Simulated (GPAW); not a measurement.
# Energy loss in Mg₂Ge at growing momentum

Mg₂Ge in the cubic space group Fm3̄m, a = 6.378 Å. GPAW computed the loss function with PBE in the random-phase approximation, with local fields, on 12 × 12 × 12 k-points and with Lorentzian lines of 0.30 eV full width. Each curve belongs to one momentum that the fast electron hands over, and is widened by a Gaussian of 0.8 eV, much as a spectrometer would do.

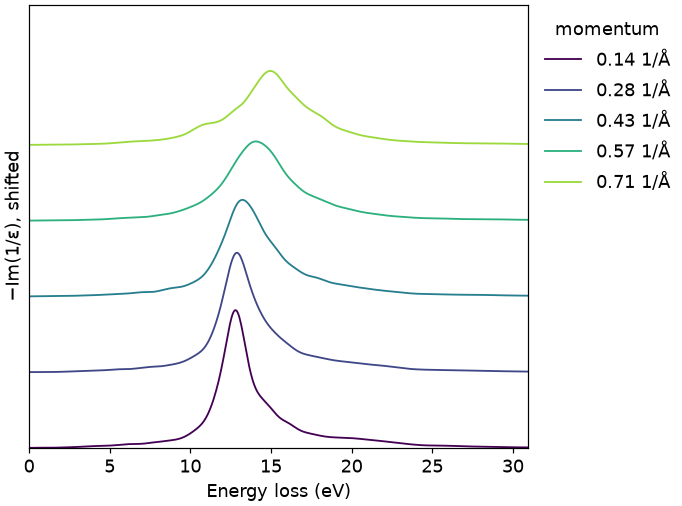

| momentum (1/Å) | highest point (eV) | its height |
| --- | --- | --- |
| 0.14 | 12.8 | 5.07 |
| 0.28 | 12.9 | 4.39 |
| 0.43 | 13.2 | 3.55 |
| 0.57 | 14.1 | 2.91 |
| 0.71 | 15.0 | 2.72 |

The highest point moves up with momentum, from 12.8 to 15.0 eV. Such a step can come from weight that passes from one maximum to another, rather than from one excitation that shifts. The momentum points along a body diagonal of the cube.

Wall times in the study that this comes from, which may hold more runs than are used here (GPAW, PBE, Mg2Ge, 3 atoms, cutoff 500 eV), all on 1 thread of Intel Xeon Platinum 8488C (Sapphire Rapids), shared host:

| run | k-mesh | local-field cutoff | wall time |
| --- | --- | --- | --- |
| SCF | 6×6×6 | – | 7.8 s |
| states at fixed density | 12×12×12 | – | 3 min |
| loss spectrum | 12×12×12 | 50 eV | 5.1 min |

Each time is that of one step. Some steps read the files of earlier runs, which need not all be listed here.
